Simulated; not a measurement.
# The substitutional impurity Sb_Br in ThBr4 (I4_1/amd) at charge 0

One charge state (0) of a substitutional impurity in ThBr4 (I4_1/amd), run in a cell of 40 host atoms with 1 Br taken out and 1 Sb put in.

Program: an electronic-structure code. Level of theory: plane-wave PAW DFT, PBEsol and r2SCAN; relaxation and single points of a defect supercell. Results are calculated unless marked as measured.

## Step 1: Set-up

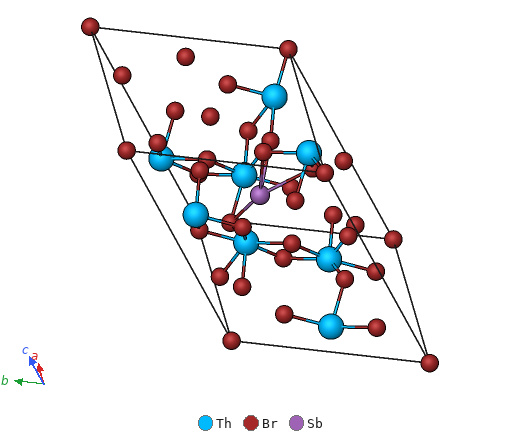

The starting structure, seen from a free direction (thorium blue, bromine red, antimony purple). Bonds to atoms that aren't drawn are left out. Some periodic images of atoms are drawn too.

The cell holds 40 atoms: 8 Th, 31 Br and 1 Sb. Its edges and angles: a = 11.932 Å, b = 11.932 Å, c = 12.582 Å, α = 58.2°, β = 58.2°, γ = 63.6°. It derives from ThBr4 (space group I4_1/amd). Nearest the centre at fractional (0.620, 0.305, 0.695): Sb11 at 0.00 Å, Th7 at 2.86 Å, Th4 at 3.06 Å, Br36 at 3.29 Å, Br24 at 3.38 Å, Br30 at 3.63 Å, Br19 at 3.63 Å, Br16 at 3.81 Å.

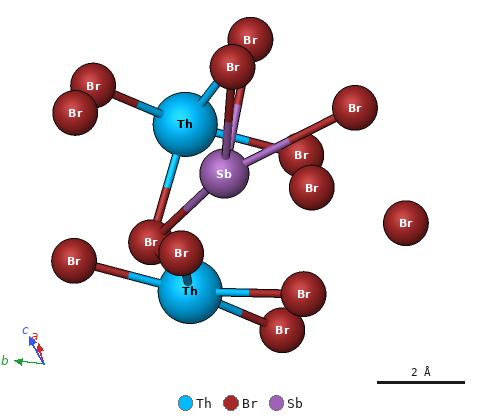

The atoms within 5 Å of the centre. Bonds to atoms that aren't drawn are left out.

Screening for the image-charge correction: ε∞ = (4.86, 4.86, 4.38), ε0 = (12.44, 12.44, 7.43), from a response run on this crystal (DFPT, PBEsol) at that run's own cell.

The cell's shortest repeat is 11.9 Å.

## Step 2: Relaxation, PBEsol

Each atom starts 0.05 Å or so off its site in a random direction: a symmetric start keeps its symmetry, and would miss off-centre moves and Jahn–Teller distortions. Forces are taken at one point at (¼, ¼, ¼).

File q0.relax/input.yaml:

```yaml
crystal:
  lattice:
    - [0.0, 8.89666232, 7.95102083]
    - [8.89666232, 0.0, 7.95102083]
    - [8.89666232, 8.89666232, 0.0]
  atoms:
    - { symbol: Th, position: [0.125, 0.625, 0.875] }
    - { symbol: Th, position: [0.375, 0.875, 0.125] }
    - { symbol: Th, position: [0.625, 0.125, 0.375] }
    - { symbol: Th, position: [0.875, 0.375, 0.625] }
    - { symbol: Th, position: [0.0, 0.0, 0.0] }
    - { symbol: Th, position: [0.25, 0.25, 0.25] }
    - { symbol: Th, position: [0.5, 0.5, 0.5] }
    - { symbol: Th, position: [0.75, 0.75, 0.75] }
    - { symbol: Br, position: [0.12013514, 0.80525812, 0.19474188] }
    - { symbol: Br, position: [0.37013514, 0.05525812, 0.44474188] }
    - { symbol: Sb, position: [0.62013514, 0.30525812, 0.69474188] }
    - { symbol: Br, position: [0.87013514, 0.55525812, 0.94474188] }
    - { symbol: Br, position: [0.24513514, 0.43025812, 0.75486486] }
    - { symbol: Br, position: [0.49513514, 0.68025812, 0.00486486] }
    - { symbol: Br, position: [0.74513514, 0.93025812, 0.25486486] }
    - { symbol: Br, position: [0.99513514, 0.18025812, 0.50486486] }
    - { symbol: Br, position: [0.12986486, 0.44474188, 0.37013514] }
    - { symbol: Br, position: [0.37986486, 0.69474188, 0.62013514] }
    - { symbol: Br, position: [0.62986486, 0.94474188, 0.87013514] }
    - { symbol: Br, position: [0.87986486, 0.19474188, 0.12013514] }
    - { symbol: Br, position: [0.00486486, 0.81974188, 0.68025812] }
    - { symbol: Br, position: [0.25486486, 0.06974188, 0.93025812] }
    - { symbol: Br, position: [0.50486486, 0.31974188, 0.18025812] }
    - { symbol: Br, position: [0.75486486, 0.56974188, 0.43025812] }
    - { symbol: Br, position: [0.06974188, 0.25486486, 0.74513514] }
    - { symbol: Br, position: [0.31974188, 0.50486486, 0.99513514] }
    - { symbol: Br, position: [0.56974188, 0.75486486, 0.24513514] }
    - { symbol: Br, position: [0.81974188, 0.00486486, 0.49513514] }
    - { symbol: Br, position: [0.19474188, 0.87986486, 0.80525812] }
    - { symbol: Br, position: [0.44474188, 0.12986486, 0.05525812] }
    - { symbol: Br, position: [0.69474188, 0.37986486, 0.30525812] }
    - { symbol: Br, position: [0.94474188, 0.62986486, 0.55525812] }
    - { symbol: Br, position: [0.05525812, 0.37013514, 0.12986486] }
    - { symbol: Br, position: [0.30525812, 0.62013514, 0.37986486] }
    - { symbol: Br, position: [0.55525812, 0.87013514, 0.62986486] }
    - { symbol: Br, position: [0.80525812, 0.12013514, 0.87986486] }
    - { symbol: Br, position: [0.18025812, 0.99513514, 0.31974188] }
    - { symbol: Br, position: [0.43025812, 0.24513514, 0.56974188] }
    - { symbol: Br, position: [0.68025812, 0.49513514, 0.81974188] }
    - { symbol: Br, position: [0.93025812, 0.74513514, 0.06974188] }
  host:
    repeats: [1, 1, 1]
    atoms:
      - { symbol: Th, position: [0.125, 0.625, 0.875] }
      - { symbol: Th, position: [0.375, 0.875, 0.125] }
      # ... 38 more atoms of the perfect host
basis:
  ecutwfc: 420
  xc_grid: 2
hamiltonian:
  xc: pbesol
kpoints:
  mp_grid: { grid: [1, 1, 1], shift: [0.25, 0.25, 0.25] }
scf:
  occupations: { method: fixed }
  max_iter: 60
output:
  forces: true
  charged_corrections:
    epsilon: [4.86, 4.86, 4.38]
    static_epsilon: [12.44, 12.44, 7.43]
    defect_position: [0.620135, 0.305258, 0.694742]
relax:
  f_tol: 0.02
  max_steps: 80
  random_displacement: { amplitude: 0.05, seed: 1494 }
checkpoint:
  write: "../q0.relax.run"
  compress: false
  write_wavefunctions: true
  write_every: 100000
```

The run is started by

```sh
dft run input.yaml --threads 4 --pin off --max-ram 7536MiB --backend cpu --events-out ev --progress --plain --runs-dir out
```

Numbers of over 12 decimals in the logs are rounded to 6 here.

What it wrote:

```text
[... repeated set-up lines and file paths are left out, and long positions are rounded to six places ...]
Engine: dft, aarch64-unknown-linux-gnu
Pseudopotentials: kind: paw
Pseudopotential: Th, paw, valence charge 12, recommended cutoff 420 eV (normal), Th.paw
Pseudopotential: Br, paw, valence charge 7, recommended cutoff 420 eV (normal), Br.paw
Pseudopotential: Sb, paw, valence charge 15, recommended cutoff 420 eV (normal), Sb.paw
Functional definition: PBEsol
  exchange = pbesol_x
  correlation = pbesol_c
Crystal: 40 atoms, lattice volume = 1258.656 Å³
Basis set: ecut = 420 eV, 24547 PW (Γ), exchange–correlation on 160×160×180 points (8 copies of the dense FFT grid, shifted against one another)
Bands: 204, of which v1, the nominal top of the filled ones, is band 164 counted from 1 (163 counted from 0)
Symmetry: 1 space group operations
k-points: 1
Non-local potential: Th, projectors of the file, l = 0: 3, l = 1: 2, l = 2: 2, l = 3: 3
Non-local potential: Br, projectors of the file, l = 0: 2, l = 1: 2, l = 2: 2
Non-local potential: Sb, projectors of the file, l = 0: 2, l = 1: 2, l = 2: 2, l = 3: 2
PAW form: soft (Blöchl's): semilocal exchange-correlation on the pseudo side does not see the compensation charge
PAW frozen core: Th, regenerated for the run's functional, and the local potential with it (the file was generated under x = pbe(κ = 0.804, μ = 0.219515), c = pbe(β = 0.066725))
PAW frozen core: Br, regenerated for the run's functional, and the local potential with it (the file was generated under x = pbe(κ = 0.804, μ = 0.219515), c = pbe(β = 0.066725))
PAW frozen core: Sb, regenerated for the run's functional, and the local potential with it (the file was generated under x = pbe(κ = 0.804, μ = 0.219515), c = pbe(β = 0.066725))
PAW one-centre angular grid: Th, 590 points (default); XC on 64 Gauss nodes
PAW one-centre angular grid: Br, 110 points (default); XC on 64 Gauss nodes
PAW one-centre angular grid: Sb, 590 points (default); XC on 64 Gauss nodes
Initial density: superposition of atomic densities (neutral atoms: chi_scale 0, normalization atom), corrected by the library's trained network
Initial wavefunctions: pseudopotential atomic-orbital guess
Functional: x = pbesol(κ = 0.804, μ = 0.123457), c = pbesol(β = 0.046)
SCF iter   1: F=—  HF=-195751.907419 eV  |F-HF|=—  |Δ(HF+E_count)|=         —  Δρ=5.43e-3  dr2=4.34e-1  ethr=1.77e-3  ⟨swp⟩=6.0  Hψ=715  notcnv=0  defer=35
preconditioner: auto → Resta (q_TF=auto, 2.180 Å⁻¹)  ε∞=4.4  [insulator: Δε(μ)=0.195 eV  Ē_g=9.807 eV  n_scr=224 (ndim 8)  ℏωp=18.2 eV  f_vac=0.037  ε∞_Penn≈4.4]
SCF iter   2: F=—  HF=-195751.876107 eV  |F-HF|=—  |Δ(HF+E_count)|=   3.13e-2  Δρ=2.97e-3  dr2=1.22e-1  ethr=1.32e-4  ⟨swp⟩=5.0  Hψ=321  notcnv=0  defer=38
SCF iter   3: F=—  HF=-195752.011091 eV  |F-HF|=—  |Δ(HF+E_count)|=   1.35e-1  Δρ=9.99e-3  dr2=2.08e0  ethr=3.71e-5  ⟨swp⟩=5.0  Hψ=428  notcnv=0  defer=38  recentre
SCF iter   4: F=—  HF=-195751.883478 eV  |F-HF|=—  |Δ(HF+E_count)|=   1.28e-1  Δρ=1.39e-3  dr2=3.55e-2  ethr=3.71e-5  ⟨swp⟩=4.0  Hψ=427  notcnv=0  defer=38
SCF iter   5: F=—  HF=-195751.921356 eV  |F-HF|=—  |Δ(HF+E_count)|=   3.79e-2  Δρ=9.14e-3  dr2=1.77e0  ethr=1.08e-5  ⟨swp⟩=4.0  Hψ=270  notcnv=0  defer=38  recentre
SCF iter   6: F=—  HF=-195751.892524 eV  |F-HF|=—  |Δ(HF+E_count)|=   2.88e-2  Δρ=6.39e-3  dr2=8.49e-1  ethr=1.08e-5  ⟨swp⟩=2.0  Hψ=266  notcnv=0  defer=38
SCF iter   7: F=—  HF=-195751.908156 eV  |F-HF|=—  |Δ(HF+E_count)|=   1.56e-2  Δρ=2.37e-3  dr2=1.18e-1  ethr=1.08e-5  ⟨swp⟩=4.0  Hψ=426  notcnv=0  defer=38
SCF iter   8: F=—  HF=-195751.900587 eV  |F-HF|=—  |Δ(HF+E_count)|=   7.57e-3  Δρ=2.08e-3  dr2=9.10e-2  ethr=1.08e-5  ⟨swp⟩=2.0  Hψ=171  notcnv=0  defer=38
SCF iter   9: F=—  HF=-195751.893570 eV  |F-HF|=—  |Δ(HF+E_count)|=   7.02e-3  Δρ=1.61e-3  dr2=5.59e-2  ethr=1.08e-5  ⟨swp⟩=2.0  Hψ=266  notcnv=0  defer=38
SCF iter  10: F=—  HF=-195751.890995 eV  |F-HF|=—  |Δ(HF+E_count)|=   2.57e-3  Δρ=1.43e-3  dr2=4.40e-2  ethr=1.08e-5  ⟨swp⟩=1.0  Hψ=169  notcnv=0  defer=37
SCF iter  11: F=—  HF=-195751.887640 eV  |F-HF|=—  |Δ(HF+E_count)|=   3.35e-3  Δρ=8.15e-4  dr2=1.44e-2  ethr=1.08e-5  ⟨swp⟩=2.0  Hψ=170  notcnv=0  defer=37
SCF iter  12: F=—  HF=-195751.887285 eV  |F-HF|=—  |Δ(HF+E_count)|=   3.55e-4  Δρ=5.39e-4  dr2=5.90e-3  ethr=4.39e-6  ⟨swp⟩=1.0  Hψ=169  notcnv=0  defer=35
SCF iter  13: F=—  HF=-195751.888519 eV  |F-HF|=—  |Δ(HF+E_count)|=   1.23e-3  Δρ=6.54e-4  dr2=8.91e-3  ethr=1.80e-6  ⟨swp⟩=1.0  Hψ=204  notcnv=0  defer=38
SCF iter  14: F=—  HF=-195751.888641 eV  |F-HF|=—  |Δ(HF+E_count)|=   1.22e-4  Δρ=6.37e-4  dr2=8.59e-3  ethr=1.80e-6  ⟨swp⟩=1.0  Hψ=169  notcnv=0  defer=38
SCF iter  15: F=—  HF=-195751.888415 eV  |F-HF|=—  |Δ(HF+E_count)|=   2.26e-4  Δρ=1.56e-4  dr2=4.98e-4  ethr=1.80e-6  ⟨swp⟩=1.0  Hψ=169  notcnv=0  defer=38
SCF iter  16: F=—  HF=-195751.888409 eV  |F-HF|=—  |Δ(HF+E_count)|=   5.96e-6  Δρ=8.00e-5  dr2=1.28e-4  ethr=1.52e-7  ⟨swp⟩=2.0  Hψ=170  notcnv=0  defer=38
SCF iter  17: F=—  HF=-195751.888409 eV  |F-HF|=—  |Δ(HF+E_count)|=   5.35e-7  Δρ=4.11e-5  dr2=3.60e-5  ethr=3.92e-8  ⟨swp⟩=1.0  Hψ=169  notcnv=0  defer=38
SCF iter  18: F=-195751.888407 eV  HF=-195751.888408 eV  |F-HF|=1.34e-6  |Δ(HF+E_count)|=   6.26e-7  Δρ=1.01e-5  dr2=2.18e-6  ethr=3.05e-9  ⟨swp⟩=3.0  Hψ=618  notcnv=0
SCF 1 converged in 18 iterations: F = -195751.888407 eV  dr2 = 2.18e-6
  greatest PAW one-centre occupation: 0.997 electrons in one spin orbital (limit 2), on the Sb atom at site 10 (counted from 0), in its partial waves of l = 2
relax step   1: F+E_penalty+E_count = -195751.88840659 eV  Δ(F+E_penalty+E_count) = +0.000e0 eV  max|allowed force component| = 1.500e0 eV/Å  Δτ_max = 0.0000 Å  (18 SCF iters, dr2 threshold 1.00e-5 eV, accepted)
[... the SCF cycles and remarks between the steps are left out from here to the last step ...]
relax step   2: F+E_penalty+E_count = -195752.51819167 eV  Δ(F+E_penalty+E_count) = -6.298e-1 eV  max|allowed force component| = 8.718e-1 eV/Å  Δτ_max = 0.1994 Å  (7 SCF iters, dr2 threshold 1.00e-4 eV, accepted)
relax step   3: F+E_penalty+E_count = -195752.87876151 eV  Δ(F+E_penalty+E_count) = -3.606e-1 eV  max|allowed force component| = 4.828e-1 eV/Å  Δτ_max = 0.1949 Å  (6 SCF iters, dr2 threshold 4.75e-5 eV, accepted)
relax step   4: F+E_penalty+E_count = -195752.86172120 eV  Δ(F+E_penalty+E_count) = +1.704e-2 eV  max|allowed force component| = 1.455e0 eV/Å  Δτ_max = 0.1963 Å  (6 SCF iters, dr2 threshold 7.15e-5 eV, rejected (line search))
relax step   5: F+E_penalty+E_count = -195752.99501147 eV  Δ(F+E_penalty+E_count) = -1.162e-1 eV  max|allowed force component| = 1.650e-1 eV/Å  Δτ_max = 0.0921 Å  (8 SCF iters, accepted)
relax step   6: F+E_penalty+E_count = -195753.00574333 eV  Δ(F+E_penalty+E_count) = -1.073e-2 eV  max|allowed force component| = 1.020e-1 eV/Å  Δτ_max = 0.0515 Å  (6 SCF iters, dr2 threshold 3.18e-6 eV, accepted)
relax step   7: F+E_penalty+E_count = -195753.01444478 eV  Δ(F+E_penalty+E_count) = -8.701e-3 eV  max|allowed force component| = 2.361e-2 eV/Å  Δτ_max = 0.1011 Å  (7 SCF iters, dr2 threshold 1.22e-6 eV, accepted)
SCF iter   1: F=—  HF=-195753.015153 eV  |F-HF|=—  |Δ(HF+E_count)|=         —  Δρ=3.73e-4  dr2=2.24e-3  ethr=4.91e-6  ⟨swp⟩=8.0  Hψ=529  notcnv=0  defer=38
SCF iter   2: F=—  HF=-195753.014818 eV  |F-HF|=—  |Δ(HF+E_count)|=   3.36e-4  Δρ=1.94e-4  dr2=4.66e-4  ethr=6.82e-7  ⟨swp⟩=2.0  Hψ=315  notcnv=0  defer=38
SCF iter   3: F=—  HF=-195753.014785 eV  |F-HF|=—  |Δ(HF+E_count)|=   3.28e-5  Δρ=4.96e-5  dr2=6.04e-5  ethr=1.42e-7  ⟨swp⟩=2.0  Hψ=309  notcnv=0  defer=38
SCF iter   4: F=—  HF=-195753.015858 eV  |F-HF|=—  |Δ(HF+E_count)|=   1.07e-3  Δρ=1.69e-5  dr2=8.94e-6  ethr=1.84e-8  ⟨swp⟩=4.0  Hψ=333  notcnv=0  defer=38
SCF iter   5: F=—  HF=-195753.015858 eV  |F-HF|=—  |Δ(HF+E_count)|=   4.84e-7  Δρ=6.46e-6  dr2=1.51e-6  ethr=2.73e-9  ⟨swp⟩=4.0  Hψ=307  notcnv=0  defer=38
SCF iter   6: F=—  HF=-195753.015858 eV  |F-HF|=—  |Δ(HF+E_count)|=   1.36e-7  Δρ=2.57e-6  dr2=1.83e-7  ethr=4.61e-10  ⟨swp⟩=4.0  Hψ=304  notcnv=0  defer=38
SCF iter   7: F=-195753.015858 eV  HF=-195753.015858 eV  |F-HF|=4.31e-9  |Δ(HF+E_count)|=   7.56e-8  Δρ=8.44e-7  dr2=2.00e-8  ethr=3.05e-11  ⟨swp⟩=7.0  Hψ=752  notcnv=0
SCF 8 converged in 7 iterations: F = -195753.015858 eV  dr2 = 2.00e-8
relax step   8: F+E_penalty+E_count = -195753.01585847 eV  Δ(F+E_penalty+E_count) = -1.414e-3 eV  max|allowed force component| = 1.753e-2 eV/Å  Δτ_max = 0.0256 Å  (7 SCF iters, accepted)
NSCF: frozen V_eff on 1 k-points
the band table was solved once a step of the walk had ended and its energy, with any forces and stress, was formed, with the checks that follow a solve (1061 applications of the Hamiltonian). They found nothing against the state; [...]
SCF converged after 7 iterations
Free energy (F): -195753.015858 eV
Harris-Foulkes:  -195753.015858 eV  (|F-HF|=4.31e-9)
Internal energy: -195753.015858 eV  (E = F + TS)
E sigma→0 (E₀):  -195753.015858 eV
Fermi energy:    6.380916 eV
--- Per-component energies (eV) ---
  E_band       = -1349.043483
  E_kinetic    = 6158.246976
  E_local      = -13973.852268  (includes V_loc(G=0)·N_el)
  E_nonlocal   = 3840.032377
  E_hartree    = 4305.892926
  E_xc         = -11338.054545
  E_vxc        = -4743.960897  (∫ρ·V_xc dr)
  E_paw        = -167782.738546  (= ΣΔE_a)
  E_vpaw       = -1241.296339  (= ΣTr[D̂ρ^β])
  E_aug_tail   = -0.000011  (compensation charges beyond the density's cutoff)
  E_ewald      = -16966.833634
  E_core_change = 4.290866  (= ΣΔE_core)
  E_smearing   = -0.000000  (= −TS)
  E_closure    = -0.000000  (closes the sum)
  Σ components = -195753.015858   (vs F -195753.015858, Δ=0.00e0)
--- Forces (eV/Å), atoms counted from 1 ---
  atom   1  Th    -0.01064286    -0.00174636    -0.00084682
  atom   2  Th    -0.00026725     0.00294575     0.00576292
  atom   3  Th     0.00854970    -0.00145658    -0.00174721
  atom   4  Th     0.00181301    -0.00310527    -0.00387955
  atom   5  Th    -0.00311385    -0.00916448     0.00899408
  atom   6  Th    -0.01027391    -0.00221298    -0.00084032
  atom   7  Th     0.00140756     0.01752399    -0.00178562
  atom   8  Th     0.00874575     0.00052638    -0.00470206
  atom   9  Br    -0.00005169     0.00143510    -0.00373518
  atom  10  Br    -0.00123783     0.00137163    -0.00159787
  atom  11  Sb     0.00158054    -0.00381688     0.00049050
  atom  12  Br     0.00109829    -0.00078552    -0.00138052
  atom  13  Br     0.00372822     0.00076369     0.00160512
  atom  14  Br     0.00241526    -0.00247672    -0.00080132
  atom  15  Br     0.00032457     0.00194526    -0.00107186
  atom  16  Br    -0.00420043     0.00378993     0.00392825
  atom  17  Br     0.00067293     0.00090840    -0.00041617
  atom  18  Br    -0.00094749    -0.00033791     0.00117810
  atom  19  Br    -0.00085564    -0.00159875     0.00482643
  atom  20  Br    -0.00007264     0.00039381    -0.00024518
  atom  21  Br    -0.00122607    -0.00018310    -0.00037395
  atom  22  Br    -0.00157267     0.00034182    -0.00175938
  atom  23  Br     0.00083892     0.00055652    -0.00004275
  atom  24  Br    -0.00189438     0.00036346     0.00168834
  atom  25  Br     0.00248408    -0.00451033    -0.00378019
  atom  26  Br    -0.00076170    -0.00126905     0.00166181
  atom  27  Br    -0.00087876    -0.00074918    -0.00409963
  atom  28  Br     0.00185078    -0.00149827     0.00233469
  atom  29  Br     0.00093222    -0.00045715     0.00063024
  atom  30  Br     0.00179977    -0.00041545    -0.00175543
  atom  31  Br    -0.00006997    -0.00042609     0.00084431
  atom  32  Br    -0.00223090    -0.00109528    -0.00019339
  atom  33  Br     0.00197373    -0.00030318     0.00138093
  atom  34  Br     0.00294760    -0.00068174    -0.00316316
  atom  35  Br    -0.00116664    -0.00153788     0.00144626
  atom  36  Br     0.00120754     0.00580603    -0.00045200
  atom  37  Br    -0.00255436    -0.00169400    -0.00214710
  atom  38  Br    -0.00272872    -0.00119113     0.00144266
  atom  39  Br     0.00243481     0.00304971     0.00273182
  atom  40  Br    -0.00007515     0.00095075    -0.00007673
  max |Σ_I F_I| component: 5.31e-5 eV/Å
--- Band table (eV) ---
  k-point 0: bands = ["-33.9641", "-33.9626", "-33.9596", "-33.9504", [... 196 left out ...] "8.1752", "8.1859", "8.1946", "8.2129"]
--- Relaxed structure (8 steps of the walk, 7 accepted, 0 SCFs on fresh bases) ---
  F+E_penalty+E_count = -195753.01585847 eV   max|allowed force component| = 1.753e-2 eV/Å
  atoms:
    - { symbol: Th, position: [0.123454, 0.625904, 0.876384] }
    - { symbol: Th, position: [0.377994, 0.878187, 0.122068] }
    - { symbol: Th, position: [0.625520, 0.122910, 0.374157] }
    - { symbol: Th, position: [0.894131, 0.368293, 0.632139] }
    - { symbol: Th, position: [0.000723, -0.004223, 0.003894] }
    - { symbol: Th, position: [0.254087, 0.251354, 0.247819] }
    - { symbol: Th, position: [0.471056, 0.496438, 0.503154] }
    - { symbol: Th, position: [0.753516, 0.751872, 0.748500] }
    - { symbol: Br, position: [0.123049, 0.806658, 0.191099] }
    - { symbol: Br, position: [0.382976, 0.045566, 0.434515] }
    - { symbol: Sb, position: [0.638724, 0.318726, 0.678874] }
    - { symbol: Br, position: [0.864828, 0.564438, 0.952999] }
    - { symbol: Br, position: [0.231754, 0.426042, 0.763423] }
    - { symbol: Br, position: [0.496982, 0.684055, 0.002843] }
    - { symbol: Br, position: [0.751039, 0.919946, 0.262380] }
    - { symbol: Br, position: [1.019335, 0.170013, 0.511476] }
    - { symbol: Br, position: [0.126645, 0.455503, 0.358259] }
    - { symbol: Br, position: [0.368521, 0.694669, 0.618031] }
    - { symbol: Br, position: [0.629346, 0.955049, 0.862279] }
    - { symbol: Br, position: [0.878928, 0.194281, 0.120367] }
    - { symbol: Br, position: [0.006928, 0.818287, 0.676174] }
    - { symbol: Br, position: [0.259069, 0.067552, 0.930342] }
    - { symbol: Br, position: [0.503238, 0.321571, 0.179944] }
    - { symbol: Br, position: [0.732524, 0.534920, 0.459959] }
    - { symbol: Br, position: [0.080216, 0.245698, 0.754506] }
    - { symbol: Br, position: [0.326773, 0.503389, 0.985662] }
    - { symbol: Br, position: [0.565488, 0.749608, 0.251100] }
    - { symbol: Br, position: [0.814170, 0.015277, 0.498055] }
    - { symbol: Br, position: [0.192360, 0.880793, 0.803923] }
    - { symbol: Br, position: [0.444983, 0.139904, 0.042416] }
    - { symbol: Br, position: [0.679329, 0.382969, 0.303074] }
    - { symbol: Br, position: [0.937581, 0.643577, 0.542419] }
    - { symbol: Br, position: [0.053991, 0.370477, 0.134618] }
    - { symbol: Br, position: [0.287473, 0.628931, 0.375807] }
    - { symbol: Br, position: [0.557835, 0.865789, 0.630899] }
    - { symbol: Br, position: [0.807308, 0.116800, 0.884838] }
    - { symbol: Br, position: [0.182499, 0.999434, 0.314266] }
    - { symbol: Br, position: [0.420320, 0.237547, 0.572234] }
    - { symbol: Br, position: [0.701039, 0.488395, 0.830420] }
    - { symbol: Br, position: [0.933467, 0.738088, 0.078925] }
```

Run time: 85 s. Hardware: 4 threads of Arm Neoverse V2, shared host; peak memory 1.8 GiB.

(Continued in part 2 of 2.)

[Logs are printed without paths, hosts, clocks, repeated set-up lines and the standing remarks that a program may print on its own settings, such as how far it seeks lower states.]

[Hosts, paths, dates, database ids (printed as entryN), source tags and the programs' standing remarks are cut or masked in the printed files.]

[A defect's name tells the site on which it was built; relaxed atoms can leave that site.]

[For some hosts the program warned that the k-mesh of the response run may be too coarse for force constants and the static dielectric constant; such warnings are not shown here.]
